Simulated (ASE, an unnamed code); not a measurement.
## ThTi2O6 (C2/m) (216 atoms): a reference run and its variants

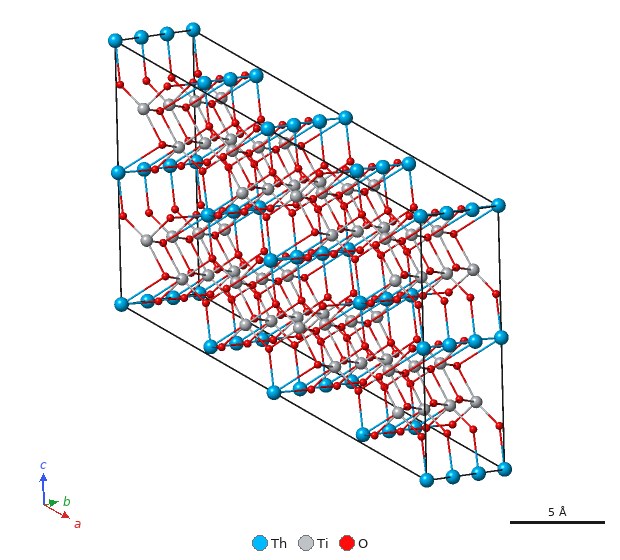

The cell (thorium blue, titanium light grey, oxygen red). Some periodic images of atoms are drawn too.

The cell holds 216 atoms: 24 Th, 48 Ti and 144 O. Its edges and angles: a = 19.644 Å, b = 11.472 Å, c = 14.072 Å, α = 90.0°, β = 118.8°, γ = 90.0°. It derives from ThTi2O6 (C2/m), repeated 2×3×2. ThTi2O6, space group C2/m, structure from the Crystallography Open Database, 2 x 3 x 2 conventional cells; every coordinate displaced by a Gaussian of 0.01 Å.

Geometry: as in the input.

Reference run: Kohn-Sham DFT, PBE, PAW (set soft_2), plane waves (unnamed code), cutoff 420 eV, Γ point, fixed occupations.

- r.m.s. force component: 0.7603 eV/Å
- SCF cycles: 10
- time: 38 s on 16 threads of Arm Neoverse V2, shared host

**Question.** The same geometry is run again with each of these changes. How far do the results move, and how long does each run take?
- double precision throughout
- exchange-correlation on the plain grid
- looser SCF threshold
- tighter SCF threshold
- more empty bands
- Anderson mixing
- support functions low
- support functions medium
- support functions, mixed precision
- support functions, no search for missed states
- truncated density matrix
- memory capped at 5.3 GiB

Each row is set against the plane-wave reference (Kohn-Sham DFT, PBE, PAW (set soft_2), plane waves; r.m.s. force component 0.760 eV/Å). Energies are set beside the reference only for runs with its functional, potentials and electron count. Times are for 16 threads of Arm Neoverse V2, shared host.

```csv
run,"Δ force, r.m.s. (meV/Å)",share of r.m.s. force (%),Δ energy (meV/atom),cycles,time,host memory (GiB)
reference,-,-,-,10,38 s,6.7
double precision throughout,0,1.0e-4,0,10,98 s,5.5
exchange-correlation on the plain grid,0.448,0.0589,-0.0144,10,38 s,6.5
looser SCF threshold,0.141,0.0186,1.0e-4,6,26 s,6.7
tighter SCF threshold,0.005,7.0e-4,0,14,50 s,6.7
more empty bands,0.002,3.0e-4,0,10,41 s,7.1
Anderson mixing,0.004,5.0e-4,0,11,38 s,6.7
support functions low,1.41,0.185,-5.48,12,2.8 min,9.6
support functions medium,1.41,0.185,-5.49,14,3.1 min,9.6
"support functions, mixed precision",1.41,0.185,-5.49,14,3.1 min,8.1
"support functions, no search for missed states",1.41,0.185,-5.49,14,3.1 min,9.6
truncated density matrix,1.39,0.183,-5.49,14,4.3 min,11
memory capped at 5.3 GiB,0.002,2.0e-4,0,10,62 s,4.1
```

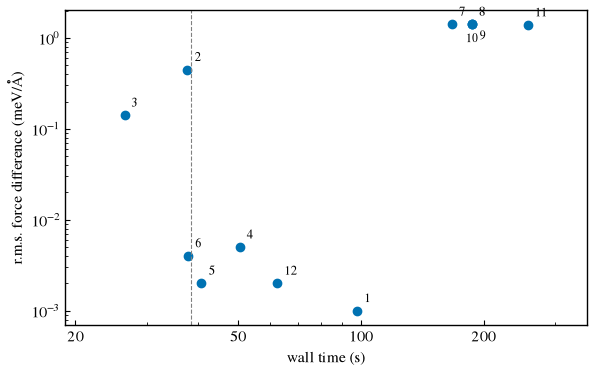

Force difference from the reference against wall time; the dashed line marks the reference's time. Points: 1 double precision throughout; 2 exchange-correlation on the plain grid; 3 looser SCF threshold; 4 tighter SCF threshold; 5 more empty bands; 6 Anderson mixing; 7 support functions low; 8 support functions medium; 9 support functions, mixed precision; 10 support functions, no search for missed states; 11 truncated density matrix; 12 memory capped at 5.3 GiB.

Double precision throughout had no effect here: forces stay within 0.002 meV/Å and the energy within 0.002 meV/atom. Among numerical settings that move the forces the force difference runs from 0.002 meV/Å (more empty bands) to 1.4 meV/Å (support functions medium). At 216 atoms the fastest of the runs at a preset level, support functions low, takes 4.4 times the time of plane waves, in 12 SCF cycles against 10. Differences between support functions and plane waves include what basis error the plane-wave run still has. The force difference hardly changes among these support-function runs, which points to the basis of the plane-wave reference as its main source. The main run has no spin polarisation, so moments on Ti can't form in it, and no Hubbard term.

[Logs are printed without paths, hosts, clocks, repeated set-up lines and the standing remarks that a program may print on its own settings, such as how far it seeks lower states.]

[Hosts, paths, dates, database ids (printed as entryN), source tags and the programs' standing remarks are cut or masked in the printed files.]
